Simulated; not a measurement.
Consider HgS (Cinnabar).

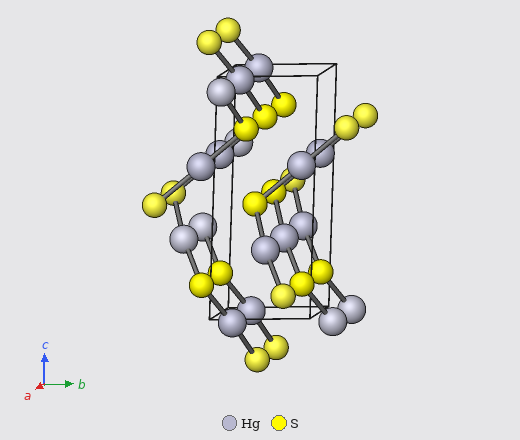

The structure (mercury light grey, sulfur yellow). 2×1×1 cells are drawn. Some periodic images of atoms are drawn too.

```yaml
crystal:
  lattice:
    - [4.14500, 0.00000, 0.00000]
    - [-2.07250, 3.58968, 0.00000]
    - [0.00000, 0.00000, 9.49600]
  atoms:
    - { symbol: Hg, position: [0.71980, 0.00000, 0.66667] }
    - { symbol: Hg, position: [0.00000, 0.71980, 0.33333] }
    - { symbol: Hg, position: [0.28020, 0.28020, 0.00000] }
    - { symbol: S, position: [0.48890, 0.00000, 0.16667] }
    - { symbol: S, position: [0.00000, 0.48890, 0.83333] }
    - { symbol: S, position: [0.51110, 0.51110, 0.50000] }
```

The cell and positions come from the Crystallography Open Database and are kept as given unless a step says otherwise. Spin-orbit coupling is left out unless a run names it. PAW set soft_2, made with PBE.

Gaps computed with an electronic-structure code without a self-energy: LDA 1.29 eV, PBEsol 1.35 eV, PBE 1.41 eV, HSE06 2.27 eV and PBE0 2.94 eV.

Q: Estimate the G0W0@PBE gap with 6×6×2 mesh, 907 empty bands, screening to 200 eV, default PAW files.

About 2.20 eV: on its mesh the run moves the gap from 1.45 eV by +0.79 eV, and the mesh misses the edges by 0.03 eV. Among the scalar-relativistic levels given, HSE06 is nearest (+0.07 eV). Bands and cutoff are finite, so the gap is not at the basis limit. The miss can reach some tenths of an eV and take either sign; the mesh is an error of its own. The many-body steps are scalar-relativistic: spin-orbit coupling is not in them.

Measured cost of this study's runs, whether or not they are used above (HgS, 6 atoms, cutoff 420 eV), all on 1 × NVIDIA H100 80GB HBM3 (shared by up to 6 runs) with 3 threads of AMD EPYC 7R13 (Zen 3), shared host:

| run | level | k-mesh | empty bands | screening cutoff | frequencies | wall time |
| --- | --- | --- | --- | --- | --- | --- |
| SCF and bands | PBE | 6×6×4 | – | – | – | 6.9 s |
| G0W0 | PBE | 6×6×2 | 907 | 200 eV | contour deformation | 2.7 min |
| SCF and bands | HSE06 | 6×6×2 | – | – | – | 33 s |
| SCF and bands | PBE0 | 6×6×2 | – | – | – | 25 s |
| SCF and bands | LDA | 6×6×4 | – | – | – | 4.2 s |
| SCF and bands | PBEsol | 6×6×4 | – | – | – | 4.7 s |

[Paths, hosts, dates, memory and timing lines, banners, echoed tables and standing remarks are left out of the program output.]

[Logs are printed without paths, hosts, clocks, repeated set-up lines and the standing remarks that a program may print on its own settings, such as how far it seeks lower states.]

[Runs of the session that timed out or met a known fault of the program may be left out.]

[Cells called generated may have been cut or substituted from an entry of the Crystallography Open Database or the Materials Project.]

[Hosts, paths, dates, database ids (printed as entryN), source tags and the programs' standing remarks are cut or masked in the printed files.]
